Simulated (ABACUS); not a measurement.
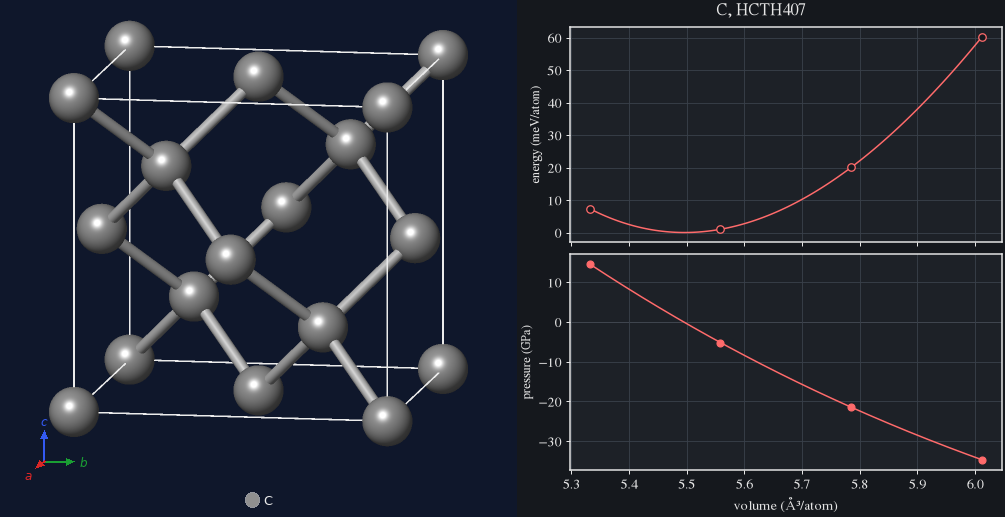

The figure shows the energy and pressure against volume for C, space group Fd-3m (No. 227). The conventional cell is drawn beside the plot.

Starting cell:
```xyz
2
Lattice="0.0000 1.7834 1.7834 1.7834 0.0000 1.7834 1.7834 1.7834 0.0000" Properties=species:S:1:pos:R:3 pbc="T T T"
C     2.6751    2.6751    2.6751
C     1.7834    1.7834    1.7834
```

Computed with ABACUS 3.10.1: DFT in plane waves or numerical atomic orbitals with pseudopotentials, no spin polarisation; energies at scaled volumes of the given cell, shape and fractions fixed, counted from the fit's minimum, third-order Birch-Murnaghan fit. Level: HCTH407.

```
         setting              value
          k mesh           10×10×10
     occupations        Fermi–Dirac
  smearing width            0.05 eV
      potentials  SG15 ONCV 1.2 PBE
     wave cutoff            1116 eV
  density cutoff            4463 eV
program settings           basis pw
```

How stiff is the solid, and where is its volume at rest?

A third-order Birch–Murnaghan fit gives V0 = 5.50 Å³/atom, B0 = 457 GPa and B′ = 3.6.

Read off the course of the pressure.

It falls from 14.58 GPa at volume 5.3315 Å³/atom to −34.67 GPa at 6.0122 Å³/atom, and changes sign near 5.50 Å³/atom.

The computed values:

| volume (Å³/atom) | energy (meV/atom) | pressure (GPa) |
| --- | --- | --- |
| 5.3315 | 7.33 | 14.58 |
| 5.5584 | 1.00 | −5.18 |
| 5.7853 | 20.11 | −21.45 |
| 6.0122 | 60.29 | −34.67 |

Cost: 5 timed runs behind this (HCTH407 equation of state; inputs of 2 atoms) needed 1.2 to 5.5 s of wall time each (median 1.3 s), on 4 MPI ranks of Intel Xeon Platinum 8559C (Emerald Rapids). Launch command: `OMP_NUM_THREADS=1 mpirun -np 4 abacus > log`. The hosts were shared, so the times are rough.
